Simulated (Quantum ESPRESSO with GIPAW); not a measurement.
## Solid-state NMR of AlH3 by GIPAW

Wanted: NMR shieldings for each site of AlH3.

Program: Quantum ESPRESSO with GIPAW 8.0dev (patched build). Level of theory: DFT, PBEsol, plane-wave PAW (pslibrary 1.0.0 recipes), scalar-relativistic, GIPAW; a patched development version of the program. Results are calculated unless marked as measured.

### Step 1. Starting point

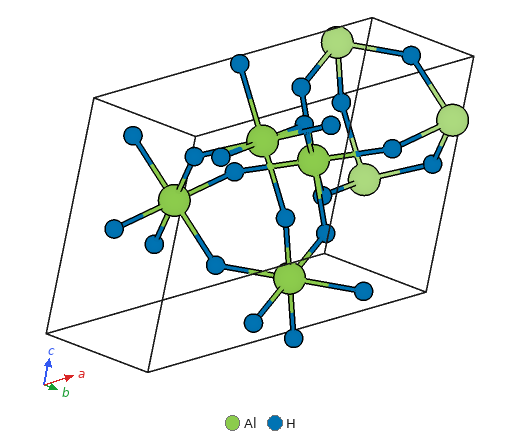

The starting structure, seen slightly off an axis (aluminium green, hydrogen blue). Some periodic images of atoms are drawn too.

The cell is a computed entry of the Materials Project; it need not be the form that is stable at ambient conditions.

This structure had its atoms relaxed beforehand (DFT, PBEsol, plane-wave PAW (pslibrary 1.0.0 recipes), Quantum ESPRESSO with GIPAW), starting from the database entry, since shieldings follow bond lengths closely.

### Step 2. Ground state

The shielding is a linear response of the occupied states, which this run provides. It is converged far beyond what an energy needs, since the response uses the wavefunctions themselves. No empty states are asked for: the response is solved without them. The mesh has a spacing of 0.25 Å⁻¹ at most. The PAW files were made with ld1.x from the pslibrary 1.0.0 recipes, with GIPAW reconstruction switched on.

The input, scf.in:

```
&control
  calculation = 'scf'
  prefix = 'x'
  outdir = './tmp/'
  pseudo_dir = './'
/
&system
  ibrav = 0
  nat = 16
  ntyp = 2
  ecutwfc = 55
  ecutrho = 330
  nbnd = 12
/
&electrons
  conv_thr = 1.0d-10
  mixing_beta = 0.7
  electron_maxstep = 100
/
ATOMIC_SPECIES
  Al 26.982 Al.pbesol-n-kjpaw_psl.1.0.0-gipaw.UPF
  H 1.008 H.pbesol-kjpaw_psl.1.0.0-gipaw.UPF
CELL_PARAMETERS angstrom
  0.00000000 4.48935055 4.48935055
  4.48935055 0.00000000 4.48935055
  4.48935055 4.48935055 0.00000000
ATOMIC_POSITIONS crystal
  Al 0.62500000 0.62500000 0.62500000
  Al 0.62500000 0.62500000 0.12500000
  Al 0.62500000 0.12500000 0.62500000
  Al 0.12500000 0.62500000 0.62500000
  H 0.94777043 0.55222957 0.55222957
  H 0.55222957 0.94777043 0.94777043
  H 0.55222957 0.94777043 0.55222957
  H 0.94777043 0.55222957 0.94777043
  H 0.55222957 0.55222957 0.94777043
  H 0.94777043 0.94777043 0.55222957
  H 0.30222957 0.69777043 0.69777043
  H 0.69777043 0.30222957 0.30222957
  H 0.69777043 0.30222957 0.69777043
  H 0.30222957 0.69777043 0.30222957
  H 0.69777043 0.69777043 0.30222957
  H 0.30222957 0.30222957 0.69777043
K_POINTS automatic
  5 5 5 0 0 0
```

On the command line:

```console
$ mpirun -np 4 pw.x -nk 4 -in scf.in > scf.out
```

The log of the run:

```text
using ibrav=0 with symmetry is DISCOURAGED, use correct ibrav instead

     bravais-lattice index     =            0
     lattice parameter (alat)  =      11.9977  a.u.
     unit-cell volume          =    1221.1729 (a.u.)^3
     number of atoms/cell      =           16
     number of atomic types    =            2
     number of electrons       =        24.00
     number of Kohn-Sham states=           12
     kinetic-energy cutoff     =      55.0000  Ry
     charge density cutoff     =     330.0000  Ry
     scf convergence threshold =      1.0E-10
     mixing beta               =       0.7000
     number of iterations used =            8  plain     mixing
     Exchange-correlation= SLA-PW-PSX-PSC
                           (   1   4  10   8   0   0   0)
[...]
Al                3.00    26.98200     Al( 1.00)
     H                 1.00     1.00800     H ( 1.00)

     48 Sym. Ops., with inversion, found (24 have fractional translation)
[...]
number of k points=    10
[...]
Dense  grid:   123429 G-vectors     FFT dimensions: (  72,  72,  72)

     Smooth grid:    67337 G-vectors     FFT dimensions: (  60,  60,  60)

     Initial potential from superposition of free atoms

     starting charge      23.9911, renormalised to      24.0000
     Starting wfcs are   28 randomized atomic wfcs

     Self-consistent Calculation

     iteration #  1     ecut=    55.00 Ry     beta= 0.70
     Davidson diagonalization with overlap
     ethr =  1.00E-02,  avg # of iterations =  2.2

     total energy              =    -167.81736148 Ry
     estimated scf accuracy    <       0.63933224 Ry

     iteration #  2     ecut=    55.00 Ry     beta= 0.70
     Davidson diagonalization with overlap
     ethr =  2.66E-03,  avg # of iterations =  1.0

     total energy              =    -167.84739270 Ry
     estimated scf accuracy    <       0.02321621 Ry

     iteration #  3     ecut=    55.00 Ry     beta= 0.70
     Davidson diagonalization with overlap
     ethr =  9.67E-05,  avg # of iterations =  3.0

     total energy              =    -167.85655931 Ry
     estimated scf accuracy    <       0.00089116 Ry

[...]
total energy              =    -167.85695419 Ry
[...]
iteration #  9     ecut=    55.00 Ry     beta= 0.70
     Davidson diagonalization with overlap
     ethr =  3.57E-12,  avg # of iterations =  6.3

     total energy              =    -167.85695419 Ry
     estimated scf accuracy    <          4.4E-10 Ry

     iteration # 10     ecut=    55.00 Ry     beta= 0.70
     Davidson diagonalization with overlap
     ethr =  1.82E-12,  avg # of iterations =  1.8

     End of self-consistent calculation
     [one-electron energies left out]

!    total energy              =    -167.85695419 Ry
     total all-electron energy =     -1952.568640 Ry
     estimated scf accuracy    <          2.9E-11 Ry

     The total energy is the sum of the following terms:
     one-electron contribution =      -5.65882673 Ry
     hartree contribution      =       9.58034590 Ry
     xc contribution           =     -18.68633890 Ry
     ewald contribution        =     -18.32260894 Ry
     one-center paw contrib.   =    -134.76952553 Ry

     convergence has been achieved in  10 iterations
[...]
JOB DONE.
```

Wall time 24 s (4 MPI ranks of Arm Neoverse V1, shared host); peak memory 0.89 GiB.

It converged in 10 cycles to an estimated accuracy of 3e-11 Ry, on 10 irreducible k-points.

### Step 3. Shieldings

The job finds the current that a weak uniform field induces (applied as a long wave, q_gipaw) and the field that this current makes at each nucleus. On atoms with p or d valence electrons much of the paramagnetic part arises close to the nucleus, where the PAW partial waves rebuild the true states. pawproj makes the reconstruction use the PAW data sets' own projectors.

The input, nmr.in:

```
&inputgipaw
  job = 'nmr'
  prefix = 'x'
  tmp_dir = './tmp/'
  restart_mode = 'from_scratch'
  verbosity = 'low'
  q_gipaw = 0.01
  spline_ps = .true.
  conv_threshold = 1.0d-11
  use_nmr_macroscopic_shape = .false.
  pawproj(1) = .true.
  pawproj(2) = .true.
/
```

On the command line:

```console
$ mpirun -np 4 gipaw.x -in nmr.in > nmr.out
```

The log of the run:

```text
[banner, memory and clock lines left out]
[a note of our patched build left out]

     Parallelizing q-star over 1 images

     IMPORTANT: XC functional enforced from input :
     Exchange-correlation= PBESOL
                           (   1   4  10   8   0   0   0)
     Any further DFT definition will be discarded
     Please, verify this is what you really want

[...]
projs nearly linearly dependent: l=0  n1,n2= 1, 2  s=  0.99970544
[...]
alpha_pv=     18.1699 eV

     spline_ps is .false., expect some extrapolation errors

     q-space interpolation up to    66.00 Rydberg

     GIPAW job: nmr
     NMR macroscopic correction: no
[...]
Computing the magnetic susceptibility     isolve=0    ethr=  0.1000E-10
     Starting from scratch
     k-point #    1 of    10      pool #  1    cpu time:       1.4
[...]
End of magnetic susceptibility calculation

     f-sum rule (1st term):
           -23.9681         -0.0000         -0.0000
            -0.0000        -23.9681         -0.0000
            -0.0000         -0.0000        -23.9681

     f-sum rule (2nd term):
            -0.0235         -0.0000          0.0000
            -0.0000         -0.0235          0.0000
             0.0000          0.0000         -0.0235

     f-sum rule (should be   -23.9896):
           -23.9916         -0.0000         -0.0000
            -0.0000        -23.9916         -0.0000
            -0.0000         -0.0000        -23.9916

[... susceptibilities left out ...]
     Contributions to the NMR chemical shifts: -------------------------------

     Macroscopic shape contribution in ppm:                    0.00
             0.0000          0.0000          0.0000
             0.0000          0.0000          0.0000
             0.0000          0.0000          0.0000

     Core contribution in ppm:

     Atom  1  Al  pos: (  0.883883  0.883883  0.883883)  core sigma:         765.91
     Atom  2  Al  pos: (  0.530330  0.530330  0.883883)  core sigma:         765.91
     Atom  3  Al  pos: (  0.530330  0.883883  0.530330)  core sigma:         765.91
     Atom  4  Al  pos: (  0.883883  0.530330  0.530330)  core sigma:         765.91
     Atom  5  H   pos: (  0.780971  1.060660  1.060660)  core sigma:           0.00
     Atom  6  H   pos: (  1.340350  1.060660  1.060660)  core sigma:           0.00
     Atom  7  H   pos: (  1.060660  0.780971  1.060660)  core sigma:           0.00
     Atom  8  H   pos: (  1.060660  1.340350  1.060660)  core sigma:           0.00
     Atom  9  H   pos: (  1.060660  1.060660  0.780971)  core sigma:           0.00
     Atom 10  H   pos: (  1.060660  1.060660  1.340350)  core sigma:           0.00
     Atom 11  H   pos: (  0.986796  0.707107  0.707107)  core sigma:           0.00
     Atom 12  H   pos: (  0.427417  0.707107  0.707107)  core sigma:           0.00
     Atom 13  H   pos: (  0.707107  0.986796  0.707107)  core sigma:           0.00
     Atom 14  H   pos: (  0.707107  0.427417  0.707107)  core sigma:           0.00
     Atom 15  H   pos: (  0.707107  0.707107  0.986796)  core sigma:           0.00
     Atom 16  H   pos: (  0.707107  0.707107  0.427417)  core sigma:           0.00

     Bare contribution in ppm:

     Atom  1  Al  pos: (  0.883883  0.883883  0.883883)  bare sigma:         -12.04
[...]
Atom  2  Al  pos: (  0.530330  0.530330  0.883883)  bare sigma:         -12.04
[...]
Atom  3  Al  pos: (  0.530330  0.883883  0.530330)  bare sigma:         -12.04
[...]
Atom  4  Al  pos: (  0.883883  0.530330  0.530330)  bare sigma:         -12.04
[...]
Atom  5  H   pos: (  0.780971  1.060660  1.060660)  bare sigma:          21.94
[...]
Atom  6  H   pos: (  1.340350  1.060660  1.060660)  bare sigma:          21.94
[...]
Atom  7  H   pos: (  1.060660  0.780971  1.060660)  bare sigma:          21.94
[...]
Atom  8  H   pos: (  1.060660  1.340350  1.060660)  bare sigma:          21.94
[...]
Atom  9  H   pos: (  1.060660  1.060660  0.780971)  bare sigma:          21.94
[...]
Atom 10  H   pos: (  1.060660  1.060660  1.340350)  bare sigma:          21.94
[...]
Atom 11  H   pos: (  0.986796  0.707107  0.707107)  bare sigma:          21.94
[...]
Atom 12  H   pos: (  0.427417  0.707107  0.707107)  bare sigma:          21.94
[...]
Atom 13  H   pos: (  0.707107  0.986796  0.707107)  bare sigma:          21.94
[...]
Atom 14  H   pos: (  0.707107  0.427417  0.707107)  bare sigma:          21.94
[...]
Atom 15  H   pos: (  0.707107  0.707107  0.986796)  bare sigma:          21.94
[...]
Atom 16  H   pos: (  0.707107  0.707107  0.427417)  bare sigma:          21.94
[...]
Diamagnetic contribution in ppm:

     Atom  1  Al  pos: (  0.883883  0.883883  0.883883)  dia sigma:           2.26
[...]
Atom  2  Al  pos: (  0.530330  0.530330  0.883883)  dia sigma:           2.26
[...]
Atom  3  Al  pos: (  0.530330  0.883883  0.530330)  dia sigma:           2.26
[...]
Atom 14  H   pos: (  0.707107  0.427417  0.707107)  para sigma:           0.00
[...]
Atom 15  H   pos: (  0.707107  0.707107  0.986796)  para sigma:           0.00
[...]
Atom 16  H   pos: (  0.707107  0.707107  0.427417)  para sigma:           0.00
[...]
Paramagnetic US occ-occ contribution in ppm:

     Atom  1  Al  pos: (  0.883883  0.883883  0.883883)  para_oo sigma:           0.04
[...]
Atom  2  Al  pos: (  0.530330  0.530330  0.883883)  para_oo sigma:           0.04
[...]
Atom  3  Al  pos: (  0.530330  0.883883  0.530330)  para_oo sigma:           0.04
[...]
Atom  4  Al  pos: (  0.883883  0.530330  0.530330)  para_oo sigma:           0.04
[...]
Atom  5  H   pos: (  0.780971  1.060660  1.060660)  para_oo sigma:           0.00
[...]
Atom  6  H   pos: (  1.340350  1.060660  1.060660)  para_oo sigma:           0.00
[...]
Atom  7  H   pos: (  1.060660  0.780971  1.060660)  para_oo sigma:           0.00
[...]
Atom  8  H   pos: (  1.060660  1.340350  1.060660)  para_oo sigma:           0.00
[...]
Atom  9  H   pos: (  1.060660  1.060660  0.780971)  para_oo sigma:           0.00
[...]
Atom 10  H   pos: (  1.060660  1.060660  1.340350)  para_oo sigma:           0.00
[...]
Atom 11  H   pos: (  0.986796  0.707107  0.707107)  para_oo sigma:           0.00
[...]
Atom 12  H   pos: (  0.427417  0.707107  0.707107)  para_oo sigma:           0.00
[...]
Atom 13  H   pos: (  0.707107  0.986796  0.707107)  para_oo sigma:           0.00
[...]
Atom 14  H   pos: (  0.707107  0.427417  0.707107)  para_oo sigma:           0.00
[...]
Atom 15  H   pos: (  0.707107  0.707107  0.986796)  para_oo sigma:           0.00
[...]
Atom 16  H   pos: (  0.707107  0.707107  0.427417)  para_oo sigma:           0.00
[...]
Paramagnetic US L_R Q_R contribution in ppm:

     Atom  1  Al  pos: (  0.883883  0.883883  0.883883)  para_lq sigma:           6.84
[...]
Atom  2  Al  pos: (  0.530330  0.530330  0.883883)  para_lq sigma:           6.84
[...]
Atom  3  Al  pos: (  0.530330  0.883883  0.530330)  para_lq sigma:           6.84
[...]
Atom  4  Al  pos: (  0.883883  0.530330  0.530330)  para_lq sigma:           6.84
[...]
Atom  5  H   pos: (  0.780971  1.060660  1.060660)  para_lq sigma:           0.00
[...]
Atom  6  H   pos: (  1.340350  1.060660  1.060660)  para_lq sigma:           0.00
[...]
Atom  7  H   pos: (  1.060660  0.780971  1.060660)  para_lq sigma:           0.00
[...]
Atom  8  H   pos: (  1.060660  1.340350  1.060660)  para_lq sigma:           0.00
[...]
Atom  9  H   pos: (  1.060660  1.060660  0.780971)  para_lq sigma:           0.00
[...]
Atom 10  H   pos: (  1.060660  1.060660  1.340350)  para_lq sigma:           0.00
[...]
Atom 11  H   pos: (  0.986796  0.707107  0.707107)  para_lq sigma:           0.00
[...]
Atom 12  H   pos: (  0.427417  0.707107  0.707107)  para_lq sigma:           0.00
[...]
Atom 13  H   pos: (  0.707107  0.986796  0.707107)  para_lq sigma:           0.00
[...]
Atom 14  H   pos: (  0.707107  0.427417  0.707107)  para_lq sigma:           0.00
[...]
Atom 15  H   pos: (  0.707107  0.707107  0.986796)  para_lq sigma:           0.00
[...]
Atom 16  H   pos: (  0.707107  0.707107  0.427417)  para_lq sigma:           0.00
[...]
Total NMR chemical shifts in ppm: ---------------------------------------
     (adopting the Simpson convention for anisotropy and asymmetry)-----------

     Atom  1  Al  pos: (  0.883883  0.883883  0.883883)  Total sigma:         530.05
           530.0489          1.0466          1.0466
             1.0466        530.0489          1.0466
             1.0466          1.0466        530.0489

     Al      1    anisotropy:      3.14    eta:    0.0000
[...]
Atom  2  Al  pos: (  0.530330  0.530330  0.883883)  Total sigma:         530.05
[... its tensor is left out ...]
     Atom  3  Al  pos: (  0.530330  0.883883  0.530330)  Total sigma:         530.05
[... its tensor is left out ...]
     Atom  4  Al  pos: (  0.883883  0.530330  0.530330)  Total sigma:         530.05
[... its tensor is left out ...]
     Atom  5  H   pos: (  0.780971  1.060660  1.060660)  Total sigma:          22.97
            22.3158         -0.0000         -0.0000
            -0.0000         23.3044          0.7463
            -0.0000          0.7463         23.3044

     H       5    anisotropy:      1.61    eta:    0.2252
[...]
Atom  6  H   pos: (  1.340350  1.060660  1.060660)  Total sigma:          22.97
[... its tensor is left out ...]
     Atom  7  H   pos: (  1.060660  0.780971  1.060660)  Total sigma:          22.97
[... its tensor is left out ...]
     Atom  8  H   pos: (  1.060660  1.340350  1.060660)  Total sigma:          22.97
[... its tensor is left out ...]
     Atom  9  H   pos: (  1.060660  1.060660  0.780971)  Total sigma:          22.97
[... its tensor is left out ...]
     Atom 10  H   pos: (  1.060660  1.060660  1.340350)  Total sigma:          22.97
[... its tensor is left out ...]
     Atom 11  H   pos: (  0.986796  0.707107  0.707107)  Total sigma:          22.97
[... its tensor is left out ...]
     Atom 12  H   pos: (  0.427417  0.707107  0.707107)  Total sigma:          22.97
[... its tensor is left out ...]
     Atom 13  H   pos: (  0.707107  0.986796  0.707107)  Total sigma:          22.97
[... its tensor is left out ...]
     Atom 14  H   pos: (  0.707107  0.427417  0.707107)  Total sigma:          22.97
[... its tensor is left out ...]
     Atom 15  H   pos: (  0.707107  0.707107  0.986796)  Total sigma:          22.97
[... its tensor is left out ...]
     Atom 16  H   pos: (  0.707107  0.707107  0.427417)  Total sigma:          22.97
[... its tensor is left out ...]
```

Elapsed: 2.1 min, on 4 MPI ranks; peak memory 0.55 GiB.

The f-sum rule is met to 0.0020 of 24.0 (0.008 %). Converged shieldings require that this miss be small, but a small miss does not prove them.

From the symmetric part of each tensor, with principal values σ11 ≤ σ22 ≤ σ33: σ_iso is their mean, the span is σ33 − σ11 and the skew 3(σ_iso − σ22)/span. (gipaw.x prints an anisotropy in another convention.)

```csv
site,atom no.,atoms in cell,σ_iso (ppm),span (ppm),skew
Al,1,4,530.0,3.1,1.00
H,5,12,22.97,1.73,0.72
```

The macroscopic shape term is switched off. For a spherical sample the valence susceptibility of this run would add about 3 ppm to every site, a rough estimate, since the susceptibility converges slowly and lacks part of the PAW terms. Differences within the crystal don't depend on it, but shieldings of different compounds can't be compared to better than a few ppm without it.

An axis of order three or more runs through Al, so two principal values coincide and the skew is ±1. In this run the largest span is that of Al (site symmetry -3m), with principal values 529.0, 529.0 and 532.1 ppm.

27Al also has a quadrupolar coupling here. It is not given: on PAW files the efg job of this gipaw.x leaves out the augmentation charge of neighbouring atoms and can miss by tens of per cent.

### Step 4. Sites, surroundings and shifts

Spectra are read against a reference compound, and shifts rise as shieldings fall. A slope other than one corrects for the functional's tendency to overstate or understate differences of shielding. For ¹H and ⁷Li, with little paramagnetic shielding, slope and scatter come mostly from geometry, vibration and the shape term.

Reference lines, from the same functional and files: 27Al bound to N, or without O or F neighbours: δ = (541.4 − σ) / 0.839, zero at aqueous Al3+, fitted to 4 measured values, from AlCl3, AlN, AlP and KAlH4, with a scatter of 2.1 ppm r.m.s., with σ taken with the shape term of a sphere (2.7 ppm here); 1H: δ = (29.71 − σ) / 1.204, zero at TMS, fitted to 11 measured values, from Ca(BH4)2, Ca(OH)2, CsH2PO4, LiBH4, LiH, MgH2, NaH, NaOH and NH4H2PO4, with a scatter of 0.61 ppm r.m.s., with σ taken with the shape term of a sphere (2.7 ppm here). Kinds of site that fitted badly were split off after the misses were seen, so the scatter is that of the points kept.

Covalently bonded atoms count as neighbours within 1.18 times the sum of their radii. Otherwise a cation's neighbours lie within 1.2 times its shortest bond (1.3 for large cations, each anion's radius taken off where they differ), and an anion's are the cations that count it.

| site | atom no. | atoms in cell | surroundings | bonds (Å) | δ_iso (ppm) |
| --- | --- | --- | --- | --- | --- |
| Al | 1 | 4 | AlH6 | 1.716 | 10.3 |
| H | 5 | 12 | bound to Al2 | 1.716 | 3.32 |

Simulated spectrum, 1H MAS at 60 kHz, 14.1 T (600.3 MHz), lines broadened by 0.5 ppm; rigid lattice, with dipolar and J couplings left out: a single narrow line at 3.32 ppm.

### Step 5. What came out

```json
{
 "27Al shift": "10.3 ppm",
 "1H shift": "3.32 ppm"
}
```

**Reading.** 27Al has one site (AlH6), with isotropic shift 10.3 ppm. 1H has one site (bound to Al2), with isotropic shift 3.32 ppm. No sound run at another cutoff or mesh is at hand, so convergence rests on the f-sum rule and on experience with these files. Hydrogen's values are less sure: spans of ¹H carry errors of some ppm on PAW files, the bulk susceptibility matters on its narrow scale, and it is treated as a fixed classical nucleus at 0 K. This build of gipaw.x prints that it is not audited and that its numbers are no references by themselves. It also reports spline_ps as false although the input sets it; why was not traced.

[Banner, clock, file and message-heading lines were taken out of the pw.x and gipaw.x logs.]

[Logs are printed without paths, hosts, clocks, repeated set-up lines and the standing remarks that a program may print on its own settings, such as how far it seeks lower states.]

[Hosts, paths, dates, database ids (printed as entryN), source tags and the programs' standing remarks are cut or masked in the printed files.]

[Where no reference line passes its bar on scatter, no shift is given, so a measured shift of this compound may stand uncompared.]
